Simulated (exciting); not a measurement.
# Cl L₂,₃-edge absorption of RbCl, all-electron BSE, part 2 of 3

Wanted: the near-edge spectrum and the bound core excitons at the Cl L₂,₃ edge of RbCl.

exciting sodium; X-ray absorption, core-level Bethe-Salpeter equation, exchange and statically screened direct term, Tamm-Dancoff, all-electron LAPW+lo PBE.

So far. Step 3 (A richer basis for the empty states): Against the first ground state the total energy moves by -5 meV an atom and the gap by -0.04 eV.

The database entry behind the starting cell differs from later determinations by our own check (about 0.5 % short), so it need not match the best structure at ambient conditions.

**4. Screening, kernels and BSE for Cl atom 2**

The absorber has 6 Rb at 3.27 Å (octahedral, site symmetry m-3m).

Contents of input.xml:

```
<input>
  <title>RbCl</title>
  <structure speciespath="." autormt="false" epslat="1.0e-5">
    <crystal>
      <basevect>0.0000000000 6.1869633309 6.1869633309</basevect>
      <basevect>6.1869633309 0.0000000000 6.1869633309</basevect>
      <basevect>6.1869633309 6.1869633309 0.0000000000</basevect>
    </crystal>
    <species speciesfile="Rb.xml" rmt="2.464">
      <atom coord="0.0000000000 0.0000000000 0.0000000000"/>
    </species>
    <species speciesfile="Cl.xml" rmt="2.300">
      <atom coord="0.5000000000 0.5000000000 0.5000000000"/>
    </species>
  </structure>
  <groundstate do="skip" xctype="GGA_PBE" ngridk="4 4 4" rgkmax="7" gmaxvr="14" nempty="8" swidth="0.001" maxscl="100" epsengy="1e-5"/>
  <xs xstype="BSE" ngridk="3 3 3" ngridq="3 3 3" vkloff="0.097 0.273 0.493" rgkmax="7" nempty="35" gqmax="3" lmaxapwwf="5" lmaxemat="3" broad="0.01654" tevout="true">
    <energywindow intv="6.411 8.090" points="456"/>
    <screening screentype="full" nempty="56"/>
    <BSE xas="true" xasspecies="2" xasatom="1" xasedge="L23" bsetype="singlet" nstlxas="1 31"/>
    <qpointset>
      <qpoint>0 0 0</qpoint>
    </qpointset>
    <plan>
      <doonly task="xsgeneigvec"/>
      <doonly task="writepmatxs"/>
      <doonly task="scrgeneigvec"/>
      <doonly task="scrwritepmat"/>
      <doonly task="screen"/>
      <doonly task="scrcoulint"/>
    </plan>
  </xs>
</input>
```

Contents of input.xml for the exchange start (cutoff and plan only):

```
  gqmax="2.5"
  <plan>
    <doonly task="exccoulint"/>
  </plan>
```

Contents of input.xml for the last start (plan only):

```
  <plan>
    <doonly task="bse"/>
  </plan>
```

The run is started by

```bash
$ OMP_NUM_THREADS=1 mpirun -n 4 exciting
$ OMP_NUM_THREADS=1 mpirun -n 4 exciting
$ OMP_NUM_THREADS=4 exciting
```

Numbers of over 12 decimals in the logs are rounded to 6 here.

What it wrote:

```text
| EXCITING SODIUM started for task xsgeneigvec ( 301)                          =
One-shot GS runs for BSE calculations
One-shot GS runs for k+qmt/2 grids
Info(xsgeneigvec): Generating eigenvectors for Q-point      1
Info(xsgeneigvec): Generation of eigenvectors finished
| EXCITING SODIUM started for task writepmatxs ( 320)                          =
Info(writepmatxs): Momentum matrix elements finished
| EXCITING SODIUM started for task scrgeneigvec ( 401)                         =
One-shot GS runs for BSE calculations
One-shot GS runs for k+qmt/2 grids
Info(xsgeneigvec): Generating eigenvectors for Q-point      1
Using screening GS parameters.
Info(xsgeneigvec): Generation of eigenvectors finished
| EXCITING SODIUM started for task scrwritepmat ( 420)                         =
Info(writepmatxs): Momentum matrix elements finished
Info(scrwritepmat): Momentum matrix elements for screening finished
| EXCITING SODIUM started for task screen ( 430)                               =
Info(screenlauncher): Calculating screening for unshifted q-grid.
Info(screenlauncher): Number of q points:       4
Info(screenlauncher): lowest (partially)  unoccupied state:      9
Info(screenlauncher): highest (partially) occupied state  :      8
Info(screenlauncher): number of occupied states considered:    8
Info(screenlauncher): number of unoccupied states considered:   57
Info(screenlauncher): Starting loop over q-points
Info(screenlauncher): Screening for unshifted q-grid finished
Info(screenlauncher): Screening finished
| EXCITING SODIUM started for task scrcoulint ( 440)                           =
Info(scrcoulintlauncher): Setting up screened Coulomb interaction matrix W.
Info(scrcoulintlauncher): Using momentum transfer vectors from list :   1 to  1
Info(scrcoulintlauncher): Calculating screened Coulomb interaction matrix W
Info(scrcoulintlauncher): Momentum transfer list index: iqmt=  1
Info(scrcoulintlauncher): Momentum transfer: vqmtl=   0.000   0.000   0.000
Info(scrcoulintlauncher): Calculating RR block of W
Info(scrcoulint): Inspecting occupations...
Info(setranges_modxs): Number of non-reduced k-points:       27
Info(setranges_modxs): Number of states considered:       44
Info(setranges_modxs): Number of (partially) occupied states:       10
Info(setranges_modxs): Highest (partially) occupied states:        8
Info(setranges_modxs): Number of (partially) unoccupied states:       36
Info(setranges_modxs): Lowest (partially) unoccupied states:        9
Info(scrcoulint): Selecting transitions...
Info(select_transitions): Inspecting transitions in the  band interval:
  lowest occupied state:   5
  highest occupied state:  10
  lowest unoccupied state:   9
  highest unoccupied state:  39
  Opening gap with a scissor of:      0.000/H      0.000/eV
Info(select_transitions): Number of participating transitions:    5022
Info(scrcoulint): Size of file SCCLI will be about     0.194867 GB
Info(scrcoulint): Using q-grid
Info(scrcoulint): Number of reduced q-points:      4
Info(scrcoulint): Number of non-reduced q-points:     27
Info(scrcoulint): Calculating W(G1,G2,qr) fourier coefficients
Info(scrcoulint): Calculating W matrix elements
Info(scrcoulintlauncher): Screened coulomb interaction finished for iqmt=   1
| EXCITING SODIUM started for task exccoulint ( 441)                           =
Info(exccoulintlauncher): Setting up exchange interaction matrix V.
Info(exccoulintlauncher): Using momentum transfer vectors from list :   1 to  1
Info(exccoulintlauncher):Calculating exchange interaction matrix V
Info(exccoulintlauncher): Momentum transfer list index: iqmt=  1
Info(exccoulintlauncher): Momentum transfer: vqmtl=   0.000   0.000   0.000
Info(exccoulintlauncher): Calculating RR block of V
Info(exccoulint): Inspecting occupations...
Info(setranges_modxs): Number of non-reduced k-points:       27
Info(setranges_modxs): Number of states considered:       44
Info(setranges_modxs): Number of (partially) occupied states:       10
Info(setranges_modxs): Highest (partially) occupied states:        8
Info(setranges_modxs): Number of (partially) unoccupied states:       36
Info(setranges_modxs): Lowest (partially) unoccupied states:        9
Info(exccoulint): Selecting transitions...
Info(select_transitions): Inspecting transitions in the  band interval:
  lowest occupied state:   5
  highest occupied state:  10
  lowest unoccupied state:   9
  highest unoccupied state:  39
  Opening gap with a scissor of:      0.000/H      0.000/eV
Info(select_transitions): Number of participating transitions:    5022
Info(exccoulint): Size of file EXCLI will be about     0.194867 GB
Info(exccoulint): Generating plane wave matrix elements for momentum transfer iqmt=   1
  Timing (in seconds)	   :     740.644
Info(exccoulint): Generating V matrix elements
Info(exccoulint): Zeroing Coulomb potential at G+qmt index:  1
Info(exccoulintlauncher): Exchange interaction finished for iqmt=   1
| EXCITING SODIUM started for task bse ( 445)                                  =
Info(bselauncher): Init time:    0.755147
Info(bselauncher): Setting up and diagonalizing BSE Hamiltonian.
Info(bselauncher): Using momentum transfer vectors from list :   1 to  1
Info(bselauncher): Distributing qmt-points over   1 processes.
Info(bselauncher): BSE type: singlet
Info(bselauncher): Momentum transfer list index: iqmt=  1
Info(bselauncher): Momentum transfer: vqmtl=   0.000   0.000   0.000
Info(bse): Inspecting occupations...
Info(setranges_modxs): Number of non-reduced k-points:       27
Info(setranges_modxs): Number of states considered:       44
Info(setranges_modxs): Number of (partially) occupied states:       10
Info(setranges_modxs): Highest (partially) occupied states:        8
Info(setranges_modxs): Number of (partially) unoccupied states:       36
Info(setranges_modxs): Lowest (partially) unoccupied states:        9
Info(select_transitions): Inspecting transitions in the  band interval:
  lowest occupied state:   5
  highest occupied state:  10
  lowest unoccupied state:   9
  highest unoccupied state:  39
  Opening gap with a scissor of:      0.000/H      0.000/eV
Info(select_transitions): Number of participating transitions:    5022
Info(bse): Selecting transitions...
Info(bse):bsegap (eV):   186.912729
Info(bse): Assembling BSE matrix
  RR/RA blocks of global BSE-Hamiltonian:
  Size of the Hamiltonian:    5022
  Number of k-points:      27
  Distributing matrix to   1 processes
  Local matrix shape   5022 x  5022
Info(bse): max local RAM needed for BSE matrices ~     0.375814 GB
Info(setup_bse_block): Setting up RR part of hamiltonian
Info(setup_bse_block): Singlet spin state
Info(bse): Diagonalizing RR Hamiltonian (TDA)
Info(bse): Invoking Lapack routine ZHEEVR
      5022 eigen solutions found in the interval:
         i1=       1 i2=    5022
Info(bse): Writing excition energies and oscillator strengths to text file.
Info(makespectrum_dist): Making spectrum using formula for coupling with time reversed AR basis.
Info(makespectrum_dist): Using formalism for vanishing momentum transfer.
Info(writederived): Writing quantities derived from the macroscopic dielectric function.
Info(bselauncher): Spectrum finished for iqmt=  1
Info(bselauncher): All done for BSE type singlet
```

Run time: 17 min. Hardware: 4 MPI ranks of Intel Xeon at 2.70GHz, shared host.

Wall time by task: xsgeneigvec 4.9 s, writepmatxs 5.4 s, scrgeneigvec 2.6 s, scrwritepmat 3.3 s, screen 12 s, scrcoulint 79 s, exccoulint 12 min, bse 3.1 min.

The Cl L₂,₃ spectrum of Cl atom 2 (energy from the Kohn–Sham onset, core level to the lowest empty state found on the meshes used, 186.45 eV; the ground-state mesh sets it, and the shifted mesh has its lowest transition 0.47 eV above it; Im ε scaled to the maximum of the singlet run; cut below the end of the band set):

```
E (eV)  Im ε
  -4.0  0.02
  -3.0  0.04
  -2.0  0.09
  -1.0  0.19
   0.0  0.35
   1.0  0.48
   2.0  0.58
   3.0  0.51
   4.0  0.52
   5.0  0.71
   6.0  0.88
   7.0  0.96
   8.0  0.84
   9.0  0.62
  10.0  0.59
  11.0  0.74
  12.0  0.64
  13.0  0.66
  14.0  0.64
  15.0  0.63
  16.0  0.59
  17.0  0.49
  18.0  0.47
  19.0  0.40
  20.0  0.35
  21.0  0.31
  22.0  0.34
```

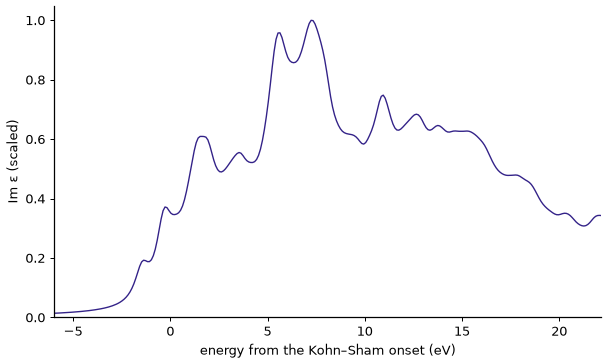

The Cl L₂,₃ edge of Cl atom 2.

Maxima (height): 1.6 eV (0.61), 3.5 eV (0.56), 5.6 eV (0.96), 7.2 eV (1.00), 11.0 eV (0.75), 12.7 eV (0.68) and 13.8 eV (0.65); 1 lower ones aren't listed.

The Hamiltonian has 5022 rows. The lowest groups of eigenvalues and the brightest ones, on the scale above (the program counts from the shifted mesh's onset, 0.47 eV higher). Core spinors bring spin-forbidden partners, so dark means forbidden by spin or by symmetry, and the shifted mesh splits states that symmetry would keep together:

| energy (eV) | states within 10 meV | relative strength |
| --- | --- | --- |
| -1.449 | 4 | 1.00 |
| -0.570 | 4 | 0.10 |
| -0.405 | 3 | 0.42 |
| -0.394 | 1 | 0.13 |
| -0.316 | 2 | 0.42 |
| -0.305 | 4 | 0.55 |
| 1.893 | 4 | 0.68 |
| 5.325 | 4 | 0.70 |
| 10.189 | 4 | 0.54 |
| 10.839 | 3 | 0.82 |
| 12.540 | 6 | 0.53 |

**5. Independent particles**

input.xml, as its differences from that of step 4:

```diff
@@ -19,3 +19,3 @@
     <screening screentype="full" nempty="56"/>
-    <BSE xas="true" xasspecies="2" xasatom="1" xasedge="L23" bsetype="singlet" nstlxas="1 31"/>
+    <BSE xas="true" xasspecies="2" xasatom="1" xasedge="L23" bsetype="IP" nstlxas="1 31"/>
     <qpointset>
@@ -24,8 +24,3 @@
     <plan>
-      <doonly task="xsgeneigvec"/>
-      <doonly task="writepmatxs"/>
-      <doonly task="scrgeneigvec"/>
-      <doonly task="scrwritepmat"/>
-      <doonly task="screen"/>
-      <doonly task="scrcoulint"/>
+      <doonly task="bse"/>
     </plan>
```

The run is started by

```bash
$ OMP_NUM_THREADS=4 exciting
```

What it wrote:

```text
| EXCITING SODIUM started for task bse ( 445)                                  =
Info(bselauncher): Init time:    0.798213
Info(bselauncher): Setting up and diagonalizing BSE Hamiltonian.
Info(bselauncher): Using momentum transfer vectors from list :   1 to  1
Info(bselauncher): Distributing qmt-points over   1 processes.
Info(bselauncher): BSE type: IP
Info(bselauncher): Momentum transfer list index: iqmt=  1
Info(bselauncher): Momentum transfer: vqmtl=   0.000   0.000   0.000
Info(bse): Inspecting occupations...
Info(setranges_modxs): Number of non-reduced k-points:       27
[...]
highest unoccupied state:  39
  Opening gap with a scissor of:      0.000/H      0.000/eV
Info(select_transitions): Number of participating transitions:    5022
Info(bse): Selecting transitions...
Info(bse):bsegap (eV):   186.912729
Info(bse): IP requested, nothing much to do
Info(bse): Writing excition energies and oscillator strengths to text file.
Info(makespectrum_dist): Making spectrum using formula for coupling with time reversed AR basis.
Info(makespectrum_dist): Using formalism for vanishing momentum transfer.
Info(writederived): Writing quantities derived from the macroscopic dielectric function.
Info(bselauncher): Spectrum finished for iqmt=  1
Info(bselauncher): All done for BSE type IP
```

It took 3 s on 4 threads.

Maxima (height): 5.0 eV (0.25), 10.0 eV (0.77), 17.7 eV (0.83), 20.2 eV (0.87) and 21.9 eV (0.68). The spectrum differs from the singlet run by 62 % r.m.s. Moving the earlier curve by +8.0 eV leaves 25 %. The highest maximum lies at 20.2 eV (0.87), against 7.2 eV (1.00).

**6. Exchange alone**

input.xml, as its differences from that of step 5:

```diff
@@ -19,3 +19,3 @@
     <screening screentype="full" nempty="56"/>
-    <BSE xas="true" xasspecies="2" xasatom="1" xasedge="L23" bsetype="IP" nstlxas="1 31"/>
+    <BSE xas="true" xasspecies="2" xasatom="1" xasedge="L23" bsetype="RPA" nstlxas="1 31"/>
     <qpointset>
```

The run is started by

```bash
$ OMP_NUM_THREADS=4 exciting
```

What it wrote:

```text
| EXCITING SODIUM started for task bse ( 445)                                  =
Info(bselauncher): Init time:    0.802777
Info(bselauncher): Setting up and diagonalizing BSE Hamiltonian.
Info(bselauncher): Using momentum transfer vectors from list :   1 to  1
Info(bselauncher): Distributing qmt-points over   1 processes.
Info(bselauncher): BSE type: RPA
Info(bselauncher): Momentum transfer list index: iqmt=  1
Info(bselauncher): Momentum transfer: vqmtl=   0.000   0.000   0.000
Info(bse): Inspecting occupations...
Info(setranges_modxs): Number of non-reduced k-points:       27
[...]
Info(setup_bse_block): Setting up RR part of hamiltonian
Info(setup_bse_block): Using RPA approximation
Info(bse): Diagonalizing RR Hamiltonian (TDA)
Info(bse): Invoking Lapack routine ZHEEVR
      5022 eigen solutions found in the interval:
         i1=       1 i2=    5022
Info(bse): Writing excition energies and oscillator strengths to text file.
Info(makespectrum_dist): Making spectrum using formula for coupling with time reversed AR basis.
Info(makespectrum_dist): Using formalism for vanishing momentum transfer.
Info(writederived): Writing quantities derived from the macroscopic dielectric function.
Info(bselauncher): Spectrum finished for iqmt=  1
Info(bselauncher): All done for BSE type RPA
```

Run time: 3.1 min. Hardware: 4 threads.

Maxima (height): 5.0 eV (0.23), 10.0 eV (0.72), 17.7 eV (0.83), 20.3 eV (0.90) and 21.9 eV (0.71). The spectrum differs from the independent-particle run by 4 % r.m.s.

**7. Direct term alone**

input.xml, as its differences from that of step 6:

```diff
@@ -19,3 +19,3 @@
     <screening screentype="full" nempty="56"/>
-    <BSE xas="true" xasspecies="2" xasatom="1" xasedge="L23" bsetype="RPA" nstlxas="1 31"/>
+    <BSE xas="true" xasspecies="2" xasatom="1" xasedge="L23" bsetype="triplet" nstlxas="1 31"/>
     <qpointset>
```

The run is started by

```bash
$ OMP_NUM_THREADS=4 exciting
```

What it wrote:

```text
| EXCITING SODIUM started for task bse ( 445)                                  =
Info(bselauncher): Init time:    0.722969
Info(bselauncher): Setting up and diagonalizing BSE Hamiltonian.
Info(bselauncher): Using momentum transfer vectors from list :   1 to  1
Info(bselauncher): Distributing qmt-points over   1 processes.
Info(bselauncher): BSE type: triplet
Info(bselauncher): Momentum transfer list index: iqmt=  1
Info(bselauncher): Momentum transfer: vqmtl=   0.000   0.000   0.000
Info(bse): Inspecting occupations...
[...]
Info(setup_bse_block): Setting up RR part of hamiltonian
Info(setup_bse_block): Triplet spin state
Info(bse): Diagonalizing RR Hamiltonian (TDA)
Info(bse): Invoking Lapack routine ZHEEVR
      5022 eigen solutions found in the interval:
         i1=       1 i2=    5022
Info(bse): Writing excition energies and oscillator strengths to text file.
Info(makespectrum_dist): Making spectrum using formula for coupling with time reversed AR basis.
Info(makespectrum_dist): Using formalism for vanishing momentum transfer.
Info(writederived): Writing quantities derived from the macroscopic dielectric function.
Info(bselauncher): Spectrum finished for iqmt=  1
Info(bselauncher): All done for BSE type triplet
```

Run time: 3 min. Hardware: 4 threads.

Maxima (height): 1.5 eV (0.66), 5.5 eV (1.02), 7.2 eV (1.01), 10.9 eV (0.74) and 12.7 eV (0.67); 3 lower ones aren't listed. The spectrum differs from the singlet run by 5 % r.m.s. The highest maximum lies at 5.5 eV (1.02), against 7.2 eV (1.00).

**8. A changed run**

In this try the input is made faulty on purpose, to show what that does.

input.xml, as its differences from that of step 7:

```diff
@@ -18,4 +18,4 @@
     <energywindow intv="6.411 8.090" points="456"/>
-    <screening screentype="full" nempty="56"/>
-    <BSE xas="true" xasspecies="2" xasatom="1" xasedge="L23" bsetype="triplet" nstlxas="1 31"/>
+    <screening screentype="full" nempty="8"/>
+    <BSE xas="true" xasspecies="2" xasatom="1" xasedge="L23" bsetype="singlet" nstlxas="1 31"/>
     <qpointset>
@@ -24,3 +24,6 @@
     <plan>
-      <doonly task="bse"/>
+      <doonly task="scrgeneigvec"/>
+      <doonly task="scrwritepmat"/>
+      <doonly task="screen"/>
+      <doonly task="scrcoulint"/>
     </plan>
```

Contents of input.xml for the last start (plan only):

```
  <plan>
    <doonly task="bse"/>
  </plan>
```

The run is started by

```bash
$ OMP_NUM_THREADS=1 mpirun -n 4 exciting
$ OMP_NUM_THREADS=4 exciting
```

What it wrote:

```text
| EXCITING SODIUM started for task scrgeneigvec ( 401)                         =
One-shot GS runs for BSE calculations
One-shot GS runs for k+qmt/2 grids
Info(xsgeneigvec): Generating eigenvectors for Q-point      1
Using screening GS parameters.
Info(xsgeneigvec): Generation of eigenvectors finished
| EXCITING SODIUM started for task scrwritepmat ( 420)                         =
Info(writepmatxs): Momentum matrix elements finished
Info(scrwritepmat): Momentum matrix elements for screening finished
| EXCITING SODIUM started for task screen ( 430)                               =
[...]
Info(setup_bse_block): Setting up RR part of hamiltonian
Info(setup_bse_block): Singlet spin state
Info(bse): Diagonalizing RR Hamiltonian (TDA)
Info(bse): Invoking Lapack routine ZHEEVR
      5022 eigen solutions found in the interval:
         i1=       1 i2=    5022
Info(bse): Writing excition energies and oscillator strengths to text file.
Info(makespectrum_dist): Making spectrum using formula for coupling with time reversed AR basis.
Info(makespectrum_dist): Using formalism for vanishing momentum transfer.
Info(writederived): Writing quantities derived from the macroscopic dielectric function.
Info(bselauncher): Spectrum finished for iqmt=  1
Info(bselauncher): All done for BSE type singlet
```

Elapsed: 4.3 min, on 4 MPI ranks.

The input has a fault: far too few empty states in the screening. The spectrum differs from the singlet run by 15 % r.m.s. The highest maximum lies at 5.3 eV (1.11), against 7.2 eV (1.00). The first bright state moves from -1.45 to -1.54 eV. Too few states underscreen, so the attraction is too strong.

```
E (eV)  first run  this run
  -4.0       0.02      0.03
  -3.0       0.04      0.05
  -2.0       0.09      0.12
  -1.0       0.19      0.22
   0.0       0.35      0.42
   1.0       0.48      0.63
   2.0       0.58      0.65
   3.0       0.51      0.64
   4.0       0.52      0.65
   5.0       0.71      0.98
   6.0       0.88      0.92
   7.0       0.96      1.03
   8.0       0.84      0.78
   9.0       0.62      0.60
  10.0       0.59      0.59
  11.0       0.74      0.66
  12.0       0.64      0.61
  13.0       0.66      0.58
  14.0       0.64      0.57
  15.0       0.63      0.56
  16.0       0.59      0.51
  17.0       0.49      0.42
  18.0       0.47      0.41
  19.0       0.40      0.34
  20.0       0.35      0.30
  21.0       0.31      0.27
  22.0       0.34      0.30
```

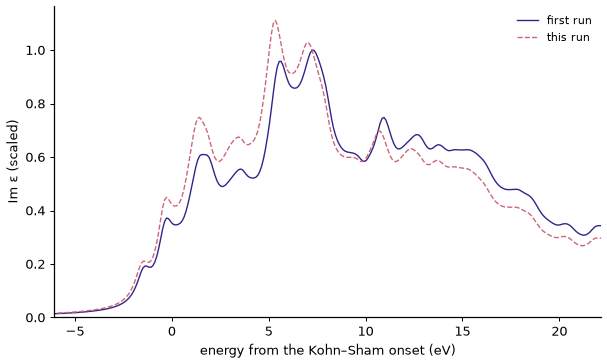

This run beside the first singlet run.

(Continued in part 3 of 3.)

[Banner, clock and machine lines of the logs are left out without a mark of their own.]

[Logs are printed without paths, hosts, clocks, repeated set-up lines and the standing remarks that a program may print on its own settings, such as how far it seeks lower states.]

[Hosts, paths, dates, database ids (printed as entryN), source tags and the programs' standing remarks are cut or masked in the printed files.]
